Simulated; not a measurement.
**SiGeHF (singlet): inputs that go wrong at distance Ge2–Si3 = 2.720 Å**

2 inputs are run for SiGeHF (singlet) as typed; the log has to tell whether the result can be used and what must change.

Computed with an electronic-structure code, Gaussian basis. Level: the settings change from run to run.

50 further runs of the same task are left out: 2 for a mislabelled method, 1 for a known fault of the program, 44 that didn't finish, 3 set aside as unsound or not needed.

## 1. What is computed

The geometry derives from a PBE0/def2-TZVP stationary point (not a proven minimum). One bond is set to the value named and the two fragments are kept rigid. No spin-orbit coupling is included. The filled d shell of Ge may be among the frozen orbitals whatever the setting's name suggests; the logs give the count.

4 atoms, charge 0, spin multiplicity 1.

Atoms are counted from 1 here; the program's logs count them from 0.

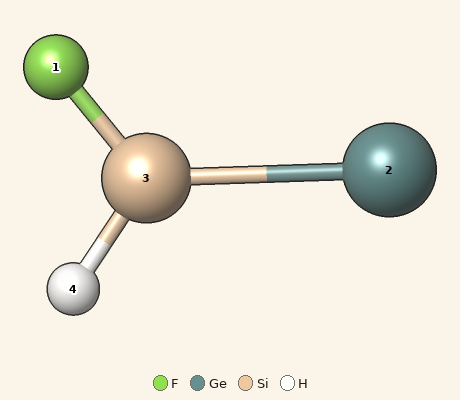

The structure; fluorine green, germanium teal, silicon light orange, hydrogen white; atoms are numbered from 1 in the order of the file.

## 2. Try 1

Contents of in.yaml:

```yaml
crystal:
  periodic: [false, false, false]
  atoms:
    - {symbol: F, position_ang: [0.000000, -0.510249, -2.627137]}
    - {symbol: Ge, position_ang: [0.000000, -0.093329, 1.254154]}
    - {symbol: Si, position_ang: [0.000000, 0.518477, -1.396146]}
    - {symbol: H, position_ang: [0.000000, 1.896580, -1.963277]}
basis:
  gaussian: {orbitals: def2-SVP}
magnetization: {spin_polarized: true, initial_magnetization: 1}
correlation: {method: ccsd, electrons: outside_noble_gas}
output: {forces: true}
```

Started as:

```bash
> dft run in.yaml --threads 1 --pin off --events-out ev --progress --plain --max-ram 2393MiB
```

Standard output:

```text
Error: a molecule whose nuclei and cores have a total charge of 56 cannot have a net charge of 0 together with 1 unpaired electrons
```

It took 0.03 s on 1 thread of Arm Neoverse V1, shared host.

Diagnosis: The run was refused. The number of unpaired electrons doesn't fit the electron count. To mend it, make charge and initial_magnetization agree.

## 3. Try 2

Contents of in.yaml:

```yaml
crystal:
  periodic: [false, false, false]
  atoms:
    - {symbol: F, position_ang: [0.000000, -0.510249, -2.627137]}
    - {symbol: Ge, position_ang: [0.000000, -0.093329, 1.254154]}
    - {symbol: Si, position_ang: [0.000000, 0.518477, -1.396146]}
    - {symbol: H, position_ang: [0.000000, 1.896580, -1.963277]}
basis:
  gaussian: {orbitals: def2-TZVPP}
magnetization: {spin_polarized: false}
correlation: {method: ccsdtq, electrons: all}
scf: {lower_state_search: off}
output: {forces: true}
```

Launched as before.

Standard output:

```text
Functional definition: HF
  name "HF"
  cite "Fock, Z. Phys. 61, 126 (1930) doi:10.1007/BF01340294"
  parent pbe
  exchange = exact_x
  correlation = 0
these checks for a lower state are left out or cut short: starts, cluster_reference, orbital_swaps, neighbouring_geometries, increment
1600 factors; integrals over basis functions are off by at most 2.6e-7 eV
mean field evaluation 1: about -67055.0193 eV, gradient 2.9e1 eV
mean field evaluation 2: about -67055.1290 eV, gradient 2.9e1 eV
mean field evaluation 4: about -67057.6283 eV, gradient 3.0e0 eV
mean field evaluation 8: about -67057.6949 eV, gradient 5.3e-1 eV
mean field evaluation 16: about -67057.7035 eV, gradient 8.4e-7 eV
mean field -67057.70349733 eV, -2464.3251501830 hartree, gradient 5.3e-6 eV, S^2 0.000000; 0 other end points of the search recorded, 0 dependent functions left out; unrestricted orbitals would lower it
reference -67057.70349733 eV, -2464.3251501830 hartree; 28, 28 occupied and 107, 107 virtual orbitals, 1600 factors
Error: the tensor DIRECTION4 is too large, counted in double precision, for the memory of any host
refused for memory
```

Wall time 5.5 s (1 thread of Arm Neoverse V1, shared host); peak memory 0.33 GiB.

**Diagnosis.** The run was refused for memory. The method is too large for the memory allowed. Cure: freeze cores, shrink the basis or take a lower level.

## 4. How the runs ended

```csv
try,level,ended,cause,time
1,CCSD on UHF/def2-SVP,refused,the number of unpaired electrons doesn't fit the electron count,0.03 s
2,CCSDTQ on RHF/def2-TZVPP,out of memory,the method is too large for the memory allowed,5.5 s
```

1 refused, 1 out of memory.
